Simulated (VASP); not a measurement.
# EuAg₄Sb₂: electron bands by spin

EuAg₄Sb₂, trigonal, space group R3̄m (No. 166), a = 4.667 Å and c = 24.453 Å. Calculated in VASP with the PBEsol+U functional (6 × 6 × 6 k-points). The cell of 7 atoms carries a moment of 7.05 μB. Zero is the Fermi level, the same for both spins.

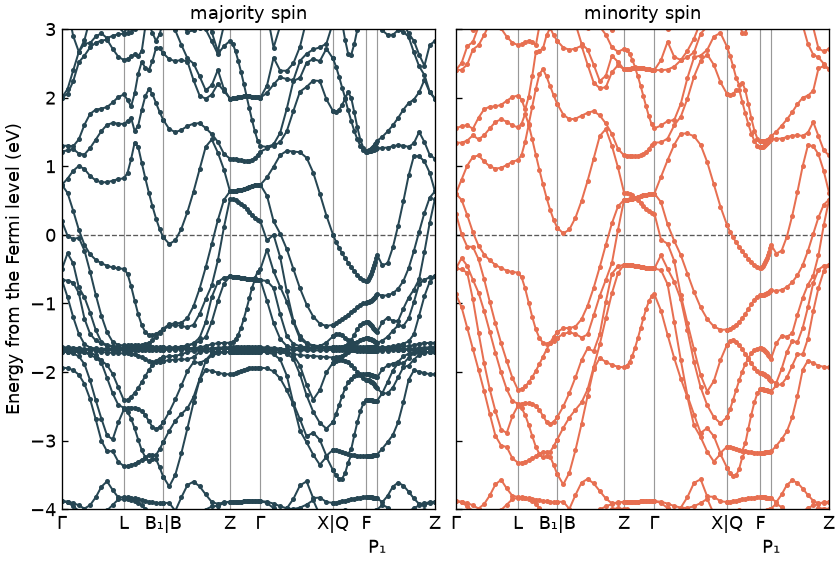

Three majority bands cross the Fermi level. Three minority bands cross the Fermi level. The bands are those of this one magnetic state; whether another order of the moments lies lower isn't tested here. The run leaves out spin–orbit coupling, which for Sb splits and shifts bands noticeably.

Cost of the run (VASP, SCF and bands, PBEsol+U, spin-polarised, EuAg4Sb2, 7 atoms, k-mesh 6×6×6, cutoff 450 eV): 11 min of wall time on 4 MPI ranks of Intel Xeon 6975P-C (Granite Rapids), shared host.
